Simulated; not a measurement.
**Geometry relaxation of YbFeSi**

- system: YbFeSi (P4/nmm, 6 atoms in the cell)
- method: DFT PBEsol, scalar-relativistic, plane waves, PAW, no spin polarisation

The structure derives from a Materials Project entry.

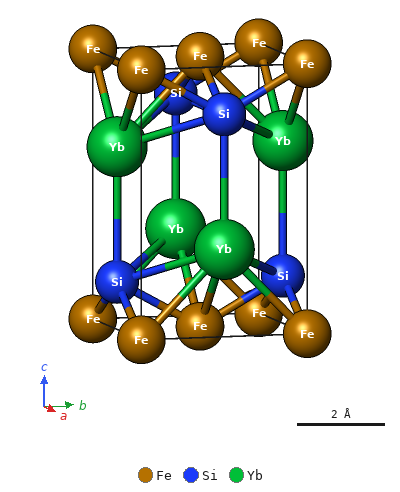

Figure 1. The input geometry (ball-and-stick view of the cell of the calculation, seen slightly off an axis). An atom can appear more than once, as a periodic image.

## Input
```yaml
crystal:
  lattice:
    - [3.9996077475, 0.0, 0.0]
    - [0.0, 3.9996077475, 0.0]
    - [0.0, 0.0, 6.2996865443]
  atoms:
    - { symbol: Fe, position: [0.0, 0.0, 0.0] }
    - { symbol: Fe, position: [0.5, 0.5, 0.0] }
    - { symbol: Si, position: [0.0, 0.5, 0.8237508503] }
    - { symbol: Si, position: [0.5, 0.0, 0.1762491497] }
    - { symbol: Yb, position: [0.0, 0.5, 0.3235592074] }
    - { symbol: Yb, position: [0.5, 0.0, 0.6764407926] }
basis:
  ecutwfc: 420
kpoints:
  mp_grid: { grid: [8, 8, 6] }
hamiltonian:
  xc: pbesol
scf:
  occupations: { method: gaussian, width: 0.05 }
output:
  forces: true
  stress: true
  eigenvalues: true
relax:
  adjacent_minimum: "off"
  f_tol: 0.005
  max_steps: 80
  cell: { stress_tol: 0.05 }
```

Hardware: 8 threads of AMD EPYC (Zen 5), 32 GiB of memory available, shared host.

Launch command:
```bash
dft run input.yaml --threads 8 --pin off --max-ram 14336MiB --backend cpu --events-out ev --progress --plain --runs-dir out
```

## Log
```
Engine: dft, x86_64-unknown-linux-gnu
Pseudopotentials: kind: paw
Pseudopotential: Fe, paw, valence charge 16, recommended cutoff 420 eV (normal), Fe.paw
Pseudopotential: Si, paw, valence charge 4, recommended cutoff 420 eV (normal), Si.paw
Pseudopotential: Yb, paw, valence charge 24, recommended cutoff 420 eV (normal), Yb.paw
Functional definition: PBEsol
  exchange = pbesol_x
  correlation = pbesol_c
Crystal: 6 atoms, lattice volume = 100.775 Å³
Basis set: ecut = 420 eV, 1973 PW (Γ), exchange–correlation on 54×54×90 points (8 copies of the dense FFT grid, shifted against one another)
Bands: 53, of which v1, the nominal top of the filled ones, is band 44 counted from 1 (43 counted from 0)
Symmetry: 16 space group operations
Space group: P4/nmm (ITA 129), of the structure as read, at distance tolerance 4.7e-5 Å
k-points: 60 of 384
Non-local potential: Fe, projectors of the file, l = 0: 3, l = 1: 2, l = 2: 3, l = 3: 1
Non-local potential: Si, projectors of the file, l = 0: 2, l = 1: 2, l = 2: 2
Non-local potential: Yb, projectors of the file, l = 0: 3, l = 1: 2, l = 2: 2, l = 3: 3
PAW form: soft (Blöchl's): semilocal exchange-correlation on the pseudo side does not see the compensation charge
PAW frozen core: Fe, regenerated for the run's functional, and the local potential with it (the file was generated under x = pbe(κ = 0.804, μ = 0.2195149727645171), c = pbe(β = 0.06672455060314922))
PAW frozen core: Si, regenerated for the run's functional, and the local potential with it (the file was generated under x = pbe(κ = 0.804, μ = 0.2195149727645171), c = pbe(β = 0.06672455060314922))
PAW frozen core: Yb, regenerated for the run's functional, and the local potential with it (the file was generated under x = pbe(κ = 0.804, μ = 0.2195149727645171), c = pbe(β = 0.06672455060314922))
PAW one-centre angular grid: Fe, 590 points (default); XC on 64 Gauss nodes
PAW one-centre angular grid: Si, 110 points (default); XC on 64 Gauss nodes
PAW one-centre angular grid: Yb, 590 points (default); XC on 64 Gauss nodes
Initial density: superposition of atomic densities (neutral atoms: chi_scale 0, normalization atom), corrected by the library's trained network
Initial wavefunctions: pseudopotential atomic-orbital guess
Functional: x = pbesol(κ = 0.804, μ = 0.12345679012345678), c = pbesol(β = 0.046)
SCF iter   1: F=—  HF=-37497.131487 eV  |F-HF|=—  |Δ(HF+E_count)|=         —  Δρ=1.13e-2  dr2=9.62e-2  ethr=1.77e-3  ⟨swp⟩=7.1  Hψ=14222  notcnv=0  defer=10
preconditioner: auto → Kerker (q_TF=auto, 2.667 Å⁻¹)  [metal: Δε(μ)=0.005 eV  Ē_g=7.948 eV  σ=0.050 eV  W_gap=0.05  n_scr=36 (ndim 8)  ℏωp=30.5 eV  f_vac=0.000  D(μ)=7.94/eV (n_scr^D=106)]
SCF iter   2: F=—  HF=-37497.121637 eV  |F-HF|=—  |Δ(HF+E_count)|=   9.85e-3  Δρ=4.65e-3  dr2=1.65e-2  ethr=1.09e-4  ⟨swp⟩=2.4  Hψ=6076  notcnv=0  defer=162
SCF iter   3: F=—  HF=-37497.118862 eV  |F-HF|=—  |Δ(HF+E_count)|=   2.77e-3  Δρ=7.30e-4  dr2=8.03e-4  ethr=1.88e-5  ⟨swp⟩=1.9  Hψ=4208  notcnv=0  defer=162
SCF iter   4: F=—  HF=-37497.118830 eV  |F-HF|=—  |Δ(HF+E_count)|=   3.14e-5  Δρ=5.34e-4  dr2=2.25e-4  ethr=9.12e-7  ⟨swp⟩=2.0  Hψ=5301  notcnv=0  defer=162
SCF iter   5: F=—  HF=-37497.118801 eV  |F-HF|=—  |Δ(HF+E_count)|=   2.96e-5  Δρ=1.22e-4  dr2=1.35e-5  ethr=2.55e-7  ⟨swp⟩=2.1  Hψ=4560  notcnv=0  defer=162
SCF iter   6: F=—  HF=-37497.118796 eV  |F-HF|=—  |Δ(HF+E_count)|=   4.75e-6  Δρ=7.39e-5  dr2=4.95e-6  ethr=1.53e-8  ⟨swp⟩=2.0  Hψ=5379  notcnv=0  defer=162
SCF iter   7: F=—  HF=-37497.118795 eV  |F-HF|=—  |Δ(HF+E_count)|=   4.97e-7  Δρ=3.85e-5  dr2=1.70e-6  ethr=5.63e-9  ⟨swp⟩=2.3  Hψ=5042  notcnv=0  defer=162
SCF iter   8: F=—  HF=-37497.118795 eV  |F-HF|=—  |Δ(HF+E_count)|=   2.46e-7  Δρ=1.25e-5  dr2=2.42e-7  ethr=1.93e-9  ⟨swp⟩=2.1  Hψ=5055  notcnv=0  defer=162
SCF iter   9: F=-37497.118795 eV  HF=-37497.118795 eV  |F-HF|=7.18e-9  |Δ(HF+E_count)|=   1.90e-8  Δρ=2.48e-6  dr2=9.92e-9  ethr=1.14e-10  ⟨swp⟩=12.1  Hψ=16826  notcnv=0
SCF 1 converged in 9 iterations: F = -37497.118795 eV  dr2 = 9.92e-9
  greatest PAW one-centre occupation: 1.000 electrons in one spin orbital (limit 2), on the Fe atom at site 1 (counted from 0), in its partial waves of l = 1
relax step   1: F+E_penalty+E_count = -37497.11879521 eV  Δ(F+E_penalty+E_count) = +0.000e0 eV  max|allowed force component| = 6.980e-4 eV/Å  Δτ_max = 0.0000 Å  P = -0.001 GPa  Ω = 100.775 Å³  (9 SCF iters, dr2 threshold 1.00e-7 eV, accepted)
Initial density: handed on by an earlier stage of this run
Initial wavefunctions: pseudopotential atomic-orbital guess (no wavefunctions were taken with the density)
iter 1 solved again at ethr=1.93e-8 eV; its pass at ethr=3.10e-3 eV (dr2=1.70e-5 eV) is discarded
SCF iter   1: F=—  HF=-37497.118808 eV  |F-HF|=—  |Δ(HF+E_count)|=         —  Δρ=2.43e-6  dr2=9.65e-9  ethr=1.93e-8  ⟨swp⟩=4.6  Hψ=26607  notcnv=0
preconditioner: auto → Kerker (q_TF=auto, 2.667 Å⁻¹)  [metal: Δε(μ)=0.004 eV  Ē_g=7.930 eV  σ=0.050 eV  W_gap=0.05  n_scr=36 (ndim 8)  ℏωp=30.5 eV  f_vac=0.000  D(μ)=8.24/eV (n_scr^D=106)]
SCF iter   2: F=—  HF=-37497.118795 eV  |F-HF|=—  |Δ(HF+E_count)|=   1.28e-5  Δρ=2.38e-6  dr2=8.04e-9  ethr=1.10e-11  ⟨swp⟩=3.8  Hψ=8204  notcnv=0
SCF iter   3: F=—  HF=-37497.118795 eV  |F-HF|=—  |Δ(HF+E_count)|=   1.55e-9  Δρ=8.73e-7  dr2=1.35e-9  ethr=9.14e-12  ⟨swp⟩=2.0  Hψ=5145  notcnv=0
SCF iter   4: F=—  HF=-37497.118795 eV  |F-HF|=—  |Δ(HF+E_count)|=  3.64e-11  Δρ=4.75e-7  dr2=5.05e-10  ethr=1.53e-12  ⟨swp⟩=2.1  Hψ=5070  notcnv=0
SCF iter   5: F=—  HF=-37497.118795 eV  |F-HF|=—  |Δ(HF+E_count)|=  5.82e-11  Δρ=2.26e-7  dr2=1.33e-10  ethr=1.00e-12  ⟨swp⟩=1.3  Hψ=3203  notcnv=0
SCF iter   6: F=-37497.118795 eV  HF=-37497.118795 eV  |F-HF|=1.46e-11  |Δ(HF+E_count)|=    0.00e0  Δρ=1.25e-7  dr2=7.69e-12  ethr=1.00e-12  ⟨swp⟩=6.3  Hψ=14609  notcnv=0
SCF 2 converged in 6 iterations: F = -37497.118795 eV  dr2 = 7.69e-12
relax step   2: F+E_penalty+E_count = -37497.11879521 eV  Δ(F+E_penalty+E_count) = -5.311e-9 eV  max|allowed force component| = 6.598e-4 eV/Å  Δτ_max = 0.0000 Å  P = -0.001 GPa  Ω = 100.775 Å³  stress off target by 6.58e-3 GPa  SCF on the basis re-selected at this cell (its energy is not comparable with the rows above)  (6 SCF iters)
```

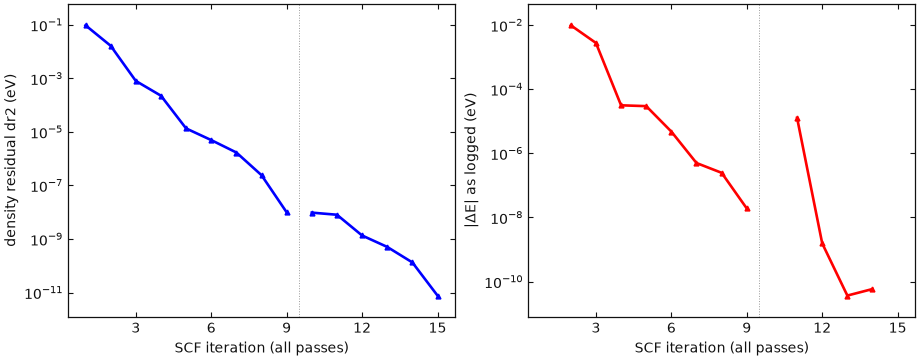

Figure 2. Convergence of the self-consistent field: density residual dr2 and size of the energy change against the SCF iteration. The dotted lines part the SCF passes of the relaxation: geometry steps, rejected trials and re-solves on a re-selected basis. The passes take 9 and 6 iterations.

```
basis re-selected at this cell: Δ(F+E_penalty+E_count) = -5.311e-9 eV, ΔP = -0.000 GPa vs the last step (what re-selecting the basis moved, of the pressure what is left beyond the Pulay correction that the steps carried, after the strain that the cell walked since its last selection, with what the two solves' SCF thresholds leave and, on support functions, any second-order correction that the steps lacked; it is no measure of the basis error at this ecutwfc). This SCF's stress stands 6.58e-3 GPa from its target on what of the cell is left free (relax.cell.stress_tol is 5.00e-2 GPa) and its largest allowed force component is 6.60e-4 eV/Å (relax.f_tol is 5.00e-3 eV/Å): within both
SCF converged after 6 iterations
Free energy (F): -37497.118795 eV
Harris-Foulkes:  -37497.118795 eV  (|F-HF|=1.46e-11)
Internal energy: -37497.108493 eV  (E = F + TS)
E sigma→0 (E₀):  -37497.113644 eV
Entropy (-TS):   -0.010302 eV (-1.717 meV/atom)
Fermi energy:    14.510146 eV
--- Per-component energies (eV) ---
  E_band       = -274.491190
  E_kinetic    = 1530.143154
  E_local      = -17387.320823  (includes V_loc(G=0)·N_el)
  E_nonlocal   = 1564.350153
  E_hartree    = 7591.938379
  E_xc         = -682.086294
  E_vxc        = -820.950165  (∫ρ·V_xc dr)
  E_paw        = -18123.969291  (= ΣΔE_a)
  E_vpaw       = -344.592000  (= ΣTr[D̂ρ^β])
  E_aug_tail   = 0.001949  (compensation charges beyond the density's cutoff)
  E_ewald      = -11992.845634
  E_core_change = 2.679913  (= ΣΔE_core)
  E_smearing   = -0.010302  (= −TS)
  E_closure    = 0.000000  (closes the sum)
  Σ components = -37497.118795   (vs F -37497.118795, Δ=0.00e0)
--- Forces (eV/Å), atoms counted from 1 ---
  atom   1  Fe     0.00000000     0.00000000     0.00000000
  atom   2  Fe     0.00000000     0.00000000     0.00000000
  atom   3  Si     0.00000000     0.00000000    -0.00065984
  atom   4  Si     0.00000000     0.00000000     0.00065984
  atom   5  Yb     0.00000000     0.00000000     0.00044253
  atom   6  Yb     0.00000000     0.00000000    -0.00044253
  max |Σ_I F_I| component: 2.79e-17 eV/Å
--- Stress (GPa, compression-positive) ---
        0.001807       0.000000       0.000000
        0.000000       0.001807       0.000000
        0.000000       0.000000      -0.006577
  P = ⅓ Tr σ = -0.0010 GPa (-0.010 kbar)
--- Band table (eV; the first three rows and the last of 60) ---
  k-point 0: bands = ["-71.5758", "-71.5637", "-37.8956", "-37.8956", "-37.8276", "-37.8276", "-37.7109", "-37.6918", "-36.6366", "-36.6151", "-9.0487", "-8.9808", "-8.9808", "-8.8774", "-8.8641", "-8.8641", "4.3988", "6.8320", "9.9942", "11.0513", "11.7163", "11.7163", "12.0115", "12.6127", "12.6127", "12.6783", "13.8666", "14.0060", "14.0060", "14.0640", "14.0640", "14.0850", "14.0936", "14.1050", "14.1682", "14.1943", "14.2265", "14.2265", "14.2278", "14.2278", "14.4111", "14.5085", "14.5085", "14.5146", "15.1435", "16.0450", "16.0700", "16.2284", "17.8442", "17.8442", "18.1148", "18.4899", "18.5513"]
  k-point 1: bands = ["-71.5758", "-71.5637", "-37.8956", "-37.8956", "-37.8276", "-37.8276", "-37.7109", "-37.6918", "-36.6356", "-36.6160", "-9.0439", "-8.9808", "-8.9808", "-8.8835", "-8.8641", "-8.8641", "4.4796", "6.7551", "9.9282", "10.9490", "11.7313", "11.7313", "12.0125", "12.5930", "12.5930", "12.7413", "13.9315", "14.0036", "14.0036", "14.0761", "14.0785", "14.0785", "14.0928", "14.1238", "14.1526", "14.2039", "14.2039", "14.2138", "14.2437", "14.2437", "14.4114", "14.5044", "14.5044", "14.6173", "15.1435", "15.4069", "15.9837", "16.5961", "17.6228", "17.6228", "18.3780", "18.6570", "18.8030"]
  k-point 2: bands = ["-71.5758", "-71.5637", "-37.8956", "-37.8956", "-37.8276", "-37.8276", "-37.7109", "-37.6918", "-36.6334", "-36.6182", "-9.0330", "-8.9809", "-8.9809", "-8.8968", "-8.8640", "-8.8640", "4.6682", "6.5581", "9.9037", "10.6699", "11.7639", "11.7639", "12.0146", "12.5507", "12.5507", "12.8910", "13.9756", "14.0008", "14.0008", "14.0631", "14.1052", "14.1053", "14.1053", "14.1370", "14.1841", "14.1898", "14.1898", "14.2373", "14.2472", "14.2472", "14.4099", "14.4969", "14.4969", "14.7888", "14.8069", "15.1435", "15.8376", "16.9207", "17.3215", "17.3215", "18.2070", "19.2591", "19.2591"]
  k-point 59: bands = ["-71.5697", "-71.5697", "-37.9060", "-37.9060", "-37.8211", "-37.8211", "-37.6990", "-37.6990", "-36.6223", "-36.6223", "-9.0901", "-9.0901", "-8.9415", "-8.9415", "-8.9309", "-8.9309", "7.0199", "7.0199", "9.6076", "9.6076", "11.6202", "11.6202", "12.4728", "12.4728", "13.0865", "13.0865", "13.5612", "13.5612", "13.9280", "13.9280", "14.0043", "14.0043", "14.1321", "14.1321", "14.1594", "14.1594", "14.1644", "14.1644", "14.2268", "14.2268", "14.2287", "14.2287", "14.3311", "14.3311", "14.3687", "14.3687", "15.4619", "15.4619", "15.5322", "15.5322", "19.3103", "19.3103", "20.9611"]
--- Relaxed structure (1 steps of the walk, 1 accepted, 1 SCFs on fresh bases) ---
  F+E_penalty+E_count = -37497.11879521 eV   max|allowed force component| = 6.598e-4 eV/Å   (the final SCF, on the basis selected at the relaxed cell)
  cell:  # Å, volume = 100.7752 Å³
    - [3.9996077475, 0.0, 0.0]
    - [0.0, 3.9996077475, 0.0]
    - [0.0, 0.0, 6.2996865443]
  atoms:
    - { symbol: Fe, position: [0.0, 0.0, 0.0] }
    - { symbol: Fe, position: [0.5, 0.5, 0.0] }
    - { symbol: Si, position: [0.0, 0.5, 0.8237508503] }
    - { symbol: Si, position: [0.5, 0.0, 0.1762491497] }
    - { symbol: Yb, position: [0.0, 0.5, 0.32355920739999994] }
    - { symbol: Yb, position: [0.5, 0.0, 0.6764407926] }
```

## Trajectory as extended XYZ (Å, eV, eV/Å), 2 frames, from step=1 to step=2
```
6
Lattice="3.9996 0.0000 0.0000 0.0000 3.9996 0.0000 0.0000 0.0000 6.2997" Properties=species:S:1:pos:R:3:forces:R:3 step=1 energy=-37497.11880 pressure_GPa=-0.00
Fe    0.0000    0.0000    0.0000    0.0000   0.0000   0.0000
Fe    1.9998    1.9998    0.0000    0.0000   0.0000   0.0000
Si    0.0000    1.9998    5.1894    0.0000   0.0000  -0.0007
Si    1.9998    0.0000    1.1103    0.0000   0.0000   0.0007
Yb    0.0000    1.9998    2.0383    0.0000   0.0000   0.0005
Yb    1.9998    0.0000    4.2614    0.0000   0.0000  -0.0005
6
Lattice="3.9996 0.0000 0.0000 0.0000 3.9996 0.0000 0.0000 0.0000 6.2997" Properties=species:S:1:pos:R:3:forces:R:3 step=2 energy=-37497.11880 pressure_GPa=-0.00
Fe    0.0000    0.0000    0.0000    0.0000   0.0000   0.0000
Fe    1.9998    1.9998    0.0000    0.0000   0.0000   0.0000
Si    0.0000    1.9998    5.1894    0.0000   0.0000  -0.0007
Si    1.9998    0.0000    1.1103    0.0000   0.0000   0.0007
Yb    0.0000    1.9998    2.0383    0.0000   0.0000   0.0004
Yb    1.9998    0.0000    4.2614    0.0000   0.0000  -0.0004
```

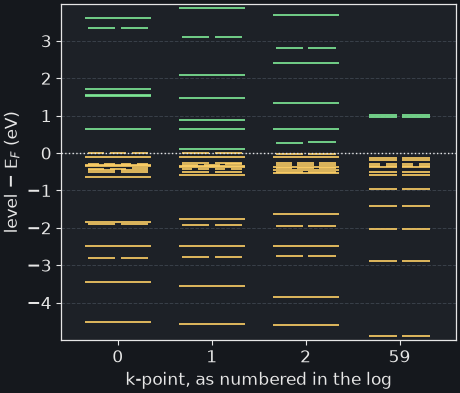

Figure 3. Kohn–Sham levels near the Fermi level (dotted) at the few k-points that the log prints; levels within 0.02 eV of each other stand side by side. The system is metallic on the full mesh.

## Results in brief

```csv
quantity,value
outcome,converged
space group (tolerance 0.01 Å),P4/nmm (129)
electrons treated,88
free energy,−37497.1188 eV
Fermi energy,14.510 eV
gap on the k-point mesh,none (metallic)
pressure,0.00 GPa
final volume,100.78 Å³
largest force (length of the vector) at the end,0.001 eV/Å
final cell,"a = 4.000 Å, b = 4.000 Å, c = 6.300 Å, α = 90.00°, β = 90.00°, γ = 90.00°"
wall time,2.6 s (CPU time 18 s)
peak memory,0.8 GiB
```

## Notes

The run has no spin polarisation, so a magnetic state may lie lower.
